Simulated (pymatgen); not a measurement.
# In₂CdSe₄ seen with X-rays and with neutrons

In₂CdSe₄ (space group Fd3̄m, No. 227); a = 11.577 Å (computed by DFT). The two patterns below are simulations from the same structure, for Cu Kα radiation (1.5418 Å) and neutrons of 1.494 Å (without magnetic scattering). The axis Q = 4π sin θ/λ doesn’t depend on the wavelength, so lines of the same planes stand at the same place.

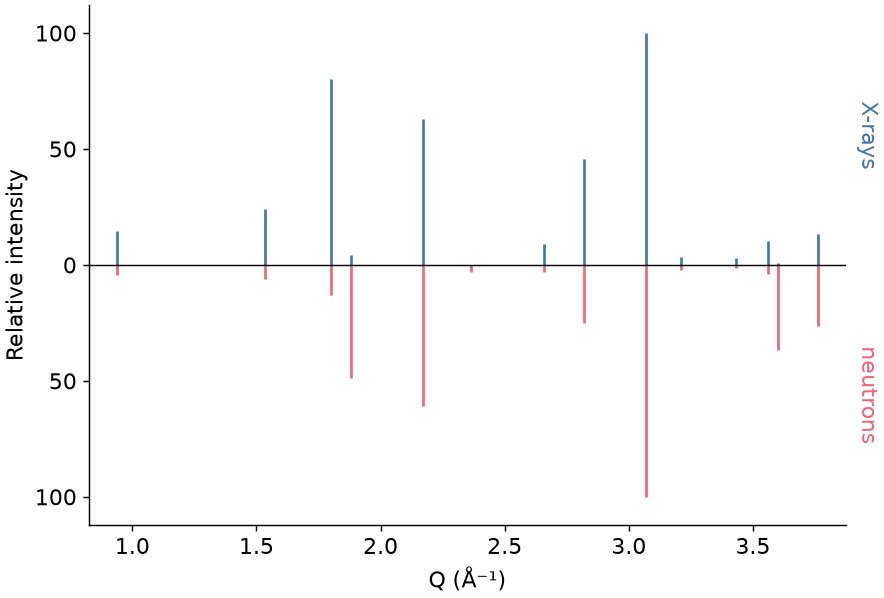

(440), at d = 2.046 Å, is the strongest line with both in the range shown. (222) goes from 4 % with X-rays to 49 % with neutrons. (311) goes from 80 % with X-rays to 13 % with neutrons. X-rays scatter from electrons, so In with 49 of them outweighs Se with 34, and the atoms' scattering falls off towards high Q. Neutrons scatter from nuclei, without such a fall-off, and with scattering lengths that have nothing to do with the number of electrons: 4.1 fm for In, 4.9 fm for Cd and 8.0 fm for Se. The X-ray pattern was computed with B factors of 0.8 to 1.0 Å², the neutron pattern with the atoms at rest. Both patterns are scaled to their strongest line in the range shown; lines under about 1 % are missing. Whether In₂CdSe₄ takes this structure at room conditions isn't tested here.

Measured cost of the runs behind these results (pymatgen, CdIn2Se4), all on 1 thread of Arm Neoverse V1, shared host:

| run | wall time |
| --- | --- |
| X-ray powder pattern | 1.5 s |
| neutron powder pattern | 1.9 s |
